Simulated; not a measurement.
System: Mn₄W, space group Pm-3m, 5 atoms in the cell.

Space group Pm-3m (No. 221). a = 4.565 Å, b = 4.565 Å, c = 4.565 Å, α = 90.00°, β = 90.00°, γ = 90.00°
```tsv
atom	site	symmetry	x	y	z
Mn	3d	4/mm.m	0.5000	0.0000	0.0000
Mn	1b	m-3m	0.5000	0.5000	0.5000
W	1a	m-3m	0.0000	0.0000	0.0000
```

DFT PBE, scalar-relativistic, plane waves, PAW, spin-polarised, 8×8×8 k mesh, 420 eV cutoff.

What will the band structure look like? The path is Γ–X–M–Γ–R–X|R–M.

A metal: 5 spin-up and 3 spin-down bands cross the Fermi level along this path. Bands cross the Fermi level on every line of the path. At Γ the nearest levels lie 1.05 eV below and 0.45 eV above the Fermi level.

The structure is an invented one, so it need not be a known or stable phase. A lower state was found for this cell. Spin-orbit coupling is left out, which matters for W.

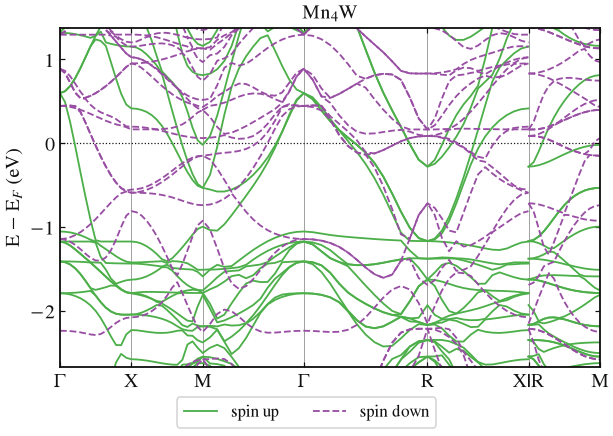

Band structure. Energies are counted from the Fermi level.

Run time: the run behind this (5 atoms in its input, 3 SCF iterations) took 2.6 min of wall time on one thread of AMD EPYC (Zen 3), with a peak memory of 0.64 GiB. The host was shared, and the program was a development build.
